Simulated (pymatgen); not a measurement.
# CaCu₅: X-ray and neutron lines compared

CaCu₅, hexagonal, space group P6/mmm (No. 191), a = 5.046 Å and c = 4.017 Å (computed by DFT). Both patterns were computed from this one structure by kinematic theory, for Cu Kα radiation (1.5418 Å) and neutrons of 1.5402 Å (nuclear scattering alone). The axis d doesn’t depend on the wavelength, so lines of the same planes stand at the same place.

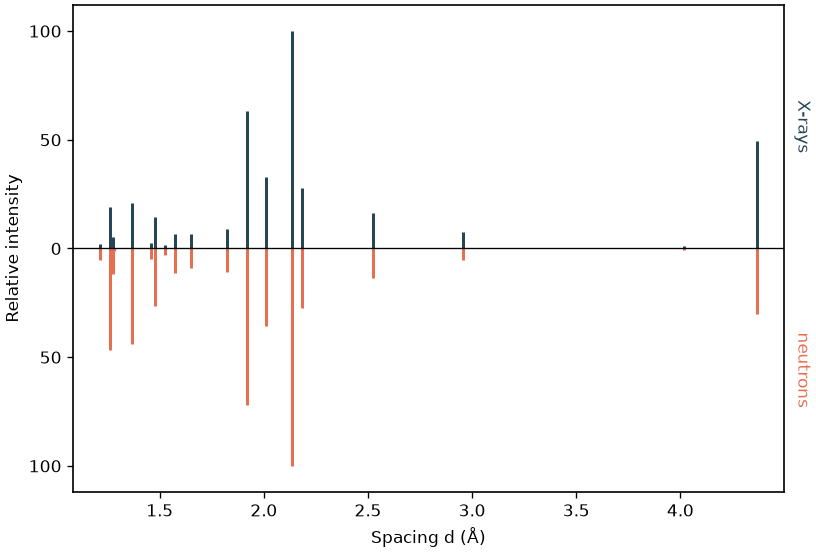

(111), at d = 2.136 Å, is the strongest line with both in the range shown. (220) goes from 19 % with X-rays to 47 % with neutrons. X-rays scatter from electrons, so Cu with 29 of them outweighs Ca with 20, and the atoms' scattering falls off towards small d. Neutrons scatter from nuclei, without such a fall-off, and with scattering lengths that have nothing to do with the number of electrons: 7.7 fm for Cu and 4.7 fm for Ca. The X-ray pattern was computed with the atoms at rest, the neutron pattern with a B factor of 0.3 Å². Both patterns are scaled to their strongest line in the range shown; lines under about 0.5 % are missing. Whether CaCu₅ takes this structure at room conditions isn't tested here.

Run times and hardware (pymatgen, CaCu5), all on 1 thread of Arm Neoverse V1, shared host:

| run | wall time |
| --- | --- |
| X-ray powder pattern | 1.6 s |
| neutron powder pattern | 1.6 s |
